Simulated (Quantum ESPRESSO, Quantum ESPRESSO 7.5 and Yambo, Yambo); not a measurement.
# Excitons of CdSe (F-43m): kernels and approximations

Wanted: excitons and ε₂ of CdSe (F-43m), with cost.

Method: PBE and many-body steps on it, plane waves, in Quantum ESPRESSO 7.5 and Yambo 5.3.0.

## Step 1: The structure

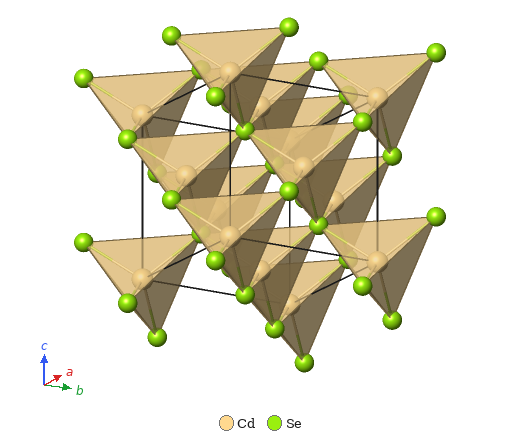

The starting structure, seen from a free direction (cadmium orange, selenium green). This picture shows the conventional cell, with its axes. Some periodic images of atoms are drawn too.

The lattice is a measured one from papers, the positions are the Materials Project's; both are kept fixed.

## Step 2: Empty states on the mesh, 4×4×4 mesh, 252 bands

This step: Quantum ESPRESSO 7.5; DFT, PBE, plane waves, norm-conserving pseudopotentials.

The sums over transitions need many empty states on a uniform mesh; this step solves for them.

Input file pw.in:

```
&control
  calculation = 'nscf'
  prefix = 'x'
  outdir = 'o'
  pseudo_dir = 'pseudo'
/
&system
  ibrav = 0
  nat = 2
  ntyp = 2
  ecutwfc = 104.0
  nbnd = 252
  force_symmorphic = .true.
/
&electrons
  conv_thr = 1e-9
  electron_maxstep = 80
  diago_full_acc = .true.
  diago_thr_init = 5e-6
/
ATOMIC_SPECIES
  Cd 112.41 Cd.upf
  Se 78.971 Se.upf
CELL_PARAMETERS angstrom
  0.0000000000 3.0250000000 3.0250000000
  3.0250000000 0.0000000000 3.0250000000
  3.0250000000 3.0250000000 0.0000000000
ATOMIC_POSITIONS crystal
  Cd 0.0000000000 0.0000000000 0.0000000000
  Se 0.7500000000 0.7500000000 0.7500000000
K_POINTS automatic
  4 4 4 0 0 0
```

On the command line:

```sh
$ OMP_NUM_THREADS=1 mpirun -n 4 pw.x -nk 4 -in pw.in > pw.out
```

What it wrote:

```text
Program PWSCF v.7.5 starts

     This program is part of the open-source Quantum ESPRESSO suite
     for quantum simulation of materials; please cite
         "P. Giannozzi et al., J. Phys.:Condens. Matter 21 395502 (2009);
         "P. Giannozzi et al., J. Phys.:Condens. Matter 29 465901 (2017);
         "P. Giannozzi et al., J. Chem. Phys. 152 154105 (2020);
     in publications or presentations arising from this work. More details at

     Atomic positions and unit cell read from directory:
     o/x.save/

     Message from routine setup:
[...]
59.1124  59.2374  60.0945  60.0945  61.0949  61.0949  61.8136  61.8683
     [... 20 further rows ...]
   143.5079 143.7083 146.5114 146.5114 146.8910 147.4976 147.6980 147.6980
   148.5826 148.7562 150.3878 150.3878

          k = 0.3536 0.0000 0.0000 (  6715 PWs)   bands (ev):

     [... further k-points ...]

     highest occupied, lowest unoccupied level (ev):     8.3376    8.9804

     XML data file, pseudopotentials, collected wavefunctions

=------------------------------------------------------------------------------=
   JOB DONE.
=------------------------------------------------------------------------------=
```

It took 38 s on 4 MPI ranks of Arm Neoverse V2, shared host; peak memory 0.79 GiB; 2.5 min of CPU time.

This step gave:

```yaml
gap: 0.6428 eV
k_of_the_valence_top: 0, 0, 0
k_of_the_conduction_bottom: 0, 0, 0
least_direct_gap: 0.6428 eV
k_points_computed: 8
lowest_point_of_the_top_converged_band_above_the_valence_top: 140.2901 eV
```

On this mesh the gap is 0.643 eV.

The density comes from a self-consistent run that is not shown.

## Step 3: Conversion and set-up

This step: Yambo 5.3.0; conversion and set-up on PBE, plane waves, norm-conserving pseudopotentials.

The states are converted to the many-body program's format and the q mesh is built.

On the command line:

```sh
$ (cd o/x.save; p2y > p2y.log; mv SAVE ../..); yambo > setup.log
```

What it wrote:

```text
 Yambo, version 5.3.0

 [02] CORE Variables Setup
 =========================

  [02.01] Unit cells
  ==================

  Cell kind             :  FCC
  Atoms in the cell     :  Cd  Se
  number of Cd atoms    :  1
  number of Se atoms    :  1

  List of atomic masses
  Mass of Cd    :  112.4100
  Mass of Se    :  78.97100

  List of atomic coordinates    : [cc]
  Cd1       :  0.000000  0.000000  0.000000  order 1
  Se1       :  8.574632  8.574632  8.574632  order 2

  Alat factors          :  5.716422  5.716422  5.716422 [a.u.]
  Direct lattice volume :  373.5964 [a.u.]
[...]
==========================================

 IBZ Q-points                                      :   8
 BZ  Q-points                                      :   64

 K/Q-points units:
 rlu = crystal or reduced units; cc = cartesian coordinates; iku = interal k-units

 Q [1]          [rlu]:  0.000000  0.000000  0.000000
 Q [2]          [rlu]: -0.89146E-17 -0.89146E-17  0.25000
 Q [3]          [rlu]:  0.17829E-16  0.17829E-16 -0.50000
[...]
Q [7]          [rlu]:  0.66020E-16 -0.50000     -0.50000
 Q [8]          [rlu]:  0.250000 -0.500000 -0.250000

  [03.01] X indexes
  =================

   [03.01.01] Sigma indexes
   ========================

 [06] Game Over & Game summary
```

## Step 4: Screening and self-energy, 4×4×4 mesh, 252 bands, screening to 210.9 eV

Now the one-shot GW correction: screening in the RPA, then the self-energy of the levels asked for.

This step: G0W0 on PBE, plane waves, norm-conserving pseudopotentials.

Input file gw1.in:

```
HF_and_locXC
gw0
dyson
ppa
em1d
rim_cut
RandQpts= 1000000
RandGvec= 1 RL
EXXRLvcs= 104 Ry
VXCRLvcs= 416 Ry
Chimod= "HARTREE"
% BndsRnXp
 1 | 252 |
%
NGsBlkXp= 15.5 Ry
% LongDrXp
 1 | 1 | 1 |
%
% GbndRnge
 1 | 252 |
%
DysSolver= "n"
ExtendOut
PPAPntXp= 27.21138 eV
% QPkrange
 1 | 1 | 21 | 24 |
%
```

On the command line:

```sh
$ OMP_NUM_THREADS=1 mpirun -n 4 yambo -F gw1.in -J gw1 -C gw1 > gw1.log
```

What it wrote:

```text
 Yambo, version 5.3.0

 [02] CORE Variables Setup
 =========================

  [... cell, symmetries and grids as in the set-up ...]

  [02.05] Energies & Occupations
  ==============================

  [X] === General ===
  [X] Electronic Temperature                        :  0.000000  0.000000 [eV K]
  [X] Bosonic    Temperature                        :  0.000000  0.000000 [eV K]
  [X] Finite Temperature mode                       : no
  [X] El. density                                   :  0.79478E+24 [cm-3]
[...]
Sx RL components                                 :   6855

   QP @ state[ 1 ] K range                          :  1  1
   QP @ state[ 1 ] b range                          :  21  24
   GF energies kind                                 : Perdew, Burke & Ernzerhof(X)+Perdew, Burke & Ernzerhof(C)
   GF WF`s kind                                     : Perdew, Burke & Ernzerhof(X)+Perdew, Burke & Ernzerhof(C)
   Xs energies kind                                 : Perdew, Burke & Ernzerhof(X)+Perdew, Burke & Ernzerhof(C)
   Xs WF`s kind                                     : Perdew, Burke & Ernzerhof(X)+Perdew, Burke & Ernzerhof(C)

 [11] Game Over & Game summary
```

This step gave:

- G0W0 gap on the points computed: 1.332 eV
- starting gap on the mesh: 0.6428 eV
- k of the valence top: 0, 0, 0
- k of the conduction bottom: 0, 0, 0
- least direct G0W0 gap on the computed points: 1.332 eV

The gap on the mesh goes from 0.64 eV to 1.33 eV, a correction of +0.69 eV.

The gap opens by 0.690 eV; the next steps shift the empty bands rigidly by 0.690 eV.

## Step 5: Excitons

Optical absorption needs the electron-hole interaction, solved here in a basis of vertical transitions on the mesh.

This step: Bethe-Salpeter equation on PBE with a scissors shift, plane waves, norm-conserving pseudopotentials.

Input file bse3.in:

```
optics
bss
bse
em1s
dipoles
rim_cut
RandQpts= 1000000
RandGvec= 1 RL
Chimod= "HARTREE"
BSKmod= "SEX"
BSEmod= "resonant"
BSSmod= "d"
BSENGexx= 30 Ry
BSENGBlk= 6 Ry
% BSEQptR
 1 | 1 |
%
% BSEBands
 20 | 27 |
%
% BEnRange
 0 | 6 | eV
%
% BDmRange
 0.1 | 0.1 | eV
%
BEnSteps= 121
% BLongDir
 1 | 0 | 0 |
%
% BndsRnXs
 1 | 129 |
%
NGsBlkXs= 6 Ry
% LongDrXs
 1 | 1 | 1 |
%
% KfnQP_E
 0.69 | 1.0 | 1.0 |
%
WRbsWF
```

On the command line:

```sh
$ OMP_NUM_THREADS=1 mpirun -n 4 yambo -F bse3.in -J bse3 -C bse3 > bse3.log
```

What it wrote:

```text
 Yambo, version 5.3.0

 [02] CORE Variables Setup
 =========================

  [... cell, symmetries and grids as in the set-up ...]

  [02.05] Energies & Occupations
  ==============================

  [X] === General ===
  [X] Electronic Temperature                        :  0.000000  0.000000 [eV K]
  [X] Bosonic    Temperature                        :  0.000000  0.000000 [eV K]
  [X] Finite Temperature mode                       : no
  [X] El. density                                   :  0.79478E+24 [cm-3]
  [X] Fermi Level                                   :  8.337628 [eV]

  [X] === Gaps and Widths ===
  [X] Conduction Band Min                           :  0.642755 [eV]
  [X] Valence Band Max                              :  0.000000 [eV]
  [X] Filled Bands                                  :  22
  [X] Empty Bands                                   :   23  252
  [X] Direct Gap                                    :  0.642755 [eV]
  [X] Direct Gap localized at k                     :  1
  [X] Indirect Gap                                  :  0.642755 [eV]
  [X] Indirect Gap between kpts                     :  1  1
  [X] Last valence band width                       :  2.274404 [eV]
  [X] 1st conduction band width                     :  4.462916 [eV]

 [03] Transferred momenta grid and indexing
 ==========================================

 [BZ sampling] Q-grid is User defined and/or read from the database

 IBZ Q-points                                      :   8
 BZ  Q-points                                      :   64

 K/Q-points units:
 rlu = crystal or reduced units; cc = cartesian coordinates; iku = interal k-units

 Q [1]          [rlu]:  0.000000  0.000000  0.000000
 Q [2]          [rlu]: -0.89146E-17 -0.89146E-17  0.25000
 Q [3]          [rlu]:  0.17829E-16  0.17829E-16 -0.50000
 Q [4]          [rlu]: -0.33010E-16  0.25000      0.25000
 Q [5]          [rlu]: -0.50514E-17  0.25000      0.50000
 Q [6]          [rlu]:  0.12822E-16  0.25000     -0.25000
 Q [7]          [rlu]:  0.66020E-16 -0.50000     -0.50000
 Q [8]          [rlu]:  0.250000 -0.500000 -0.250000

  [03.01] X + BSE indexes
  =======================

   [03.01.01] Sigma indexes
   ========================

 [04] Coloumb potential Random Integration (RIM)
 ===============================================

  [04.01] RIM initialization
  ==========================

  * Diagonal components only detected *

  8 x (sBL volume)        :  0.082994 [a.u.]
  sBZ random points       :  1000000
  Points outside the sBZ  :   7996195
  RL volume               :  0.663952 [a.u.]
  Integrated volume       :  0.664268 [a.u.]

  [04.02] RIM integrals
  =====================

  Gamma point sphere radius             :  0.079122 [a.u.]
  Points outside the sphere             :   799659
  [Int_sBZ(q=0) 1/q^2]*(Vol_sBZ)^(-1/3) =:  7.764404
                                 should be <:  7.795600

  Summary of Coulomb integrals for non-metallic bands |Q|[au] RIM/Bare

  Q [1] 0.100000E-4 0.995998 * Q [2] 0.237972 1.065485
  Q [4] 0.274787 1.063520 * Q [6] 0.388607 1.025926
  Q [5] 0.455682 1.019448 * Q [3] 0.475944 1.016875
  Q [7] 0.549573 1.013697 * Q [8] 0.614442 1.010819

 [WARNING] [Xs] User bands 1-129 break level degeneracy

 [WARNING] [BS] User bands 20-27 break level degeneracy

 [05] External/Internal QP corrections
 =====================================

 [QP_apply] Action to be applied: USER defined scissor

  [05.01]  QP corrections report
  ==============================

  [K+QP] === General ===
  [K+QP] Electronic Temperature                     :  0.000000  0.000000 [eV K]
  [K+QP] Bosonic    Temperature                     :  0.000000  0.000000 [eV K]
  [K+QP] Finite Temperature mode                    : no
  [K+QP] El. density                                :  0.79478E+24 [cm-3]
  [K+QP] Fermi Level                                :  0.000000 [eV]

  [K+QP] === Gaps and Widths ===
  [K+QP] Conduction Band Min                        :  1.332755 [eV]
  [K+QP] Valence Band Max                           :  0.000000 [eV]
  [K+QP] Filled Bands                               :  22
  [K+QP] Empty Bands                                :   23  252
  [K+QP] Direct Gap                                 :  1.332755 [eV]
  [K+QP] Direct Gap localized at k                  :  1
  [K+QP] Indirect Gap                               :  1.332755 [eV]
  [K+QP] Indirect Gap between kpts                  :  1  1
  [K+QP] Last valence band width                    :  2.274404 [eV]
  [K+QP] 1st conduction band width                  :  4.462916 [eV]

  [coarse-grid] Minimum Bare Gap        [ev]:  0.642755
  [coarse-grid] Minimum Gap Correction  [ev]:  0.690000

  Eqp @ K [1]
  -207.0616 -146.5397 -146.5397 -146.5397 -101.7187  -62.7807  -62.7807  -62.7807
  -46.71355 -46.71355 -46.71355 -46.70980 -46.70980 -12.68252  -7.98634  -7.98634
   -7.9863      -7.5951      -7.5951     -0.23308E-10 -0.48035E-11   0.0000       1.3328       6.6362
    6.63618   6.63618  10.55442  11.86638  11.86638  12.79625  12.79625  12.79625
   15.06703  24.19790  24.19790  24.19790  24.87815  24.87815  24.87815  25.61585
   25.61585  25.61585  27.31842  27.31842  32.26361  34.53493  34.93700  34.93700
  Eqp @ K [2]
[...]
Eqp @ K [3]
[...]
Eqp @ K [4]
[...]
Eqp @ K [5]
[...]
[... 2 further k-points ...]
  Eqp @ K [8]
[...]
7.20030   8.30313  11.32541  13.39135  13.79899  13.94619  16.45457  18.02553
   18.67818  19.15432  19.27975  20.35006  20.83961  22.97551  24.62701  24.90769
   25.86875  26.15263  26.25982  26.55012  27.08438  28.29083  31.21960  31.87205

 [06] Dipoles
 ============

  [06.01] Setup: observables and procedures
  =========================================

  [WARNING] [r,Vnl^pseudo] included in position and velocity dipoles.

  [WARNING] In case H contains other non local terms, these are neglected

 [07] Static Dielectric Matrix
 =============================

 [WR./bse3//ndb.em1s]------------------------------------------------------------
  Brillouin Zone Q/K grids (IBZ/BZ)                :    8   64    8   64
  RL vectors                                       :   7799 [WF]
  Coulomb cutoff potential                         : none
  Electronic Temperature                           :  0.000000 [K]
  Bosonic    Temperature                           :  0.000000 [K]
  Static diel. fun.  energies                      : Perdew, Burke & Ernzerhof(X)+Perdew, Burke & Ernzerhof(C)
  wavefunctions                                    : Perdew, Burke & Ernzerhof(X)+Perdew, Burke & Ernzerhof(C)
  Global Gauge                                     : length
  X matrix size                                    :  113
  X band range                                     :    1  129
  X e/h energy range                               : -1.000000 -1.000000 [eV]
  X Time ordering                                  : T
  X Hxc Kernel                                     : HARTREE
  X Drude frequency                                :  0.000000  0.000000
  X poles                                          :  100.0000 [o/o]
  RL vectors in the sum                            :   7799
  [r,Vnl] included                                 : yes
  Field direction                                  :  0.577350E-5  0.577350E-5  0.577350E-5
  BZ energy Double Grid                            : no
  BZ energy DbGd points                            : 0
  BZ Q point size factor                           : -1.000000
  X Optical Averaged directions                    : none

 [08] Bethe Salpeter Equation driver
 ===================================

  [08.01] Bethe Salpeter Equation @q1
  ===================================

   [08.01.01] Transition pre-analysis @q1
   ======================================

   [08.01.02] Transition Groups build-up @q1
   =========================================

   [BSK] Transition groups (total):  16
   [BSK] Size (resonant):   960
   [BSK]         (total):   960
   [BSK] N. of matrices :  1

   [08.01.03] Loading Dipoles @q1
   ==============================

   [08.01.04] Independent Particles properties @q1
   ===============================================

   ==========================================================

   [BSE] Exchange components :  1067
   [BSE] Correlation components :   113   411

    [08.01.05.01] Screened interaction header I/O
    =============================================

    [08.01.05.02] Main kernel loop
    ==============================

    [08.01.05.03] Wave-Function Phases
    ==================================

    [BSE] WF phases found       :  52.83203 [o/o]

   [08.01.06] BSE solver(s) @q1
   ============================

   [08.01.07] Diago Solver @q1
   ===========================

 [11] Game Over & Game summary
```

Numbers from this step:

- transitions in the window: 960
- direct gap of the transition levels: 1.333 eV
- lowest state: 1.267 eV
- first strong exciton (over a fiftieth of the strongest listed): 1.267 eV
- binding of the lowest state below the direct gap: 0.06616 eV
- Coulomb term of one mesh cell: 0.07982 eV

The binding is 0.83 times the screened Coulomb term of one mesh cell (0.08 eV), so it is not shown settled.

The lowest state lies at 1.267 eV, 0.066 eV under the direct gap.

Lines within 3 meV are set at the lowest of them, and the highest group, which the list may cut short, is left out; lines within 3 meV are set at the lowest of them, and the highest group, which the list may cut short, is left out. Lines of the exciton spectrum (strongest = 100):

```tsv
position (eV)	lines merged	strength, relative
1.267	3	100
3.263	3	39
3.361	3	0.0
3.381	2	0.0
3.388	5	0.0
3.405	3	0.0
```

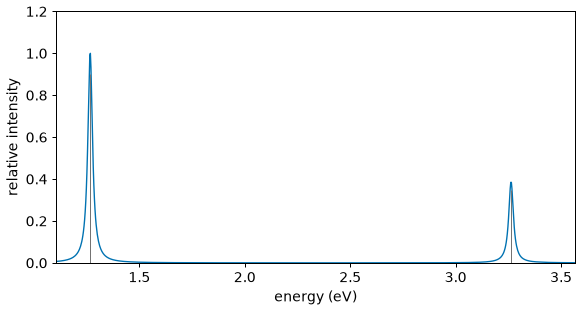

The exciton spectrum, broadened with Lorentzians of width 0.027 eV; bars mark the lines.

The ε₂ has structure finer than the step of the table below, so its rows give means over 0.5 eV, whole bins alone (the curve runs from 0 to 6 eV). Peaks (eV: height): BSE 1.25: 100, 3.25: 39.8, 5.65: 19.6; no electron-hole interaction 1.35: 89.7, 3.45: 30.0, 5.80: 31.4.

Field along x; broadening 0.1 eV; transition window only. Limits: finite bands, cutoff and mesh; mesh may overstate the screening; no spin-orbit coupling; exciton not shown settled in the k mesh. ε₂ against photon energy; means over each step:

```tsv
photon energy (eV)	BSE	no electron-hole interaction
0.5	2.01	1.52
1.0	25.2	13.4
1.5	31.8	37.3
2.0	2.47	2.59
2.5	1.58	1.22
3.0	10.6	2.73
3.5	13.7	15.5
4.0	4.66	7.41
4.5	1.65	1.42
5.0	9.84	5.59
5.5	12.4	12.1
```

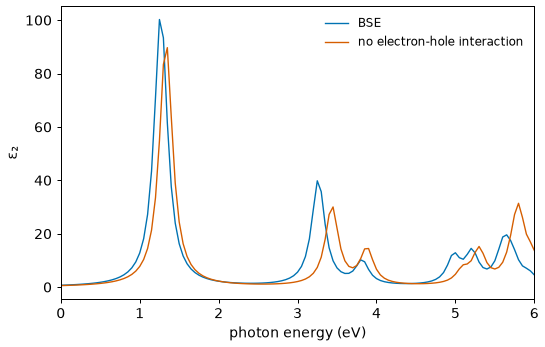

ε₂, plotted against photon energy.

The program warns that the window of bands cuts a degenerate level, which breaks the symmetry of states and spectrum.

[end of part 1 of 3]

[Paths, hosts, dates, memory and timing lines, banners, echoed tables and standing remarks are left out of the program output.]

[Logs are printed without paths, hosts, clocks, repeated set-up lines and the standing remarks that a program may print on its own settings, such as how far it seeks lower states.]

[Runs of the session that timed out or met a known fault of the program may be left out.]

[Hosts, paths, dates, database ids (printed as entryN), source tags and the programs' standing remarks are cut or masked in the printed files.]
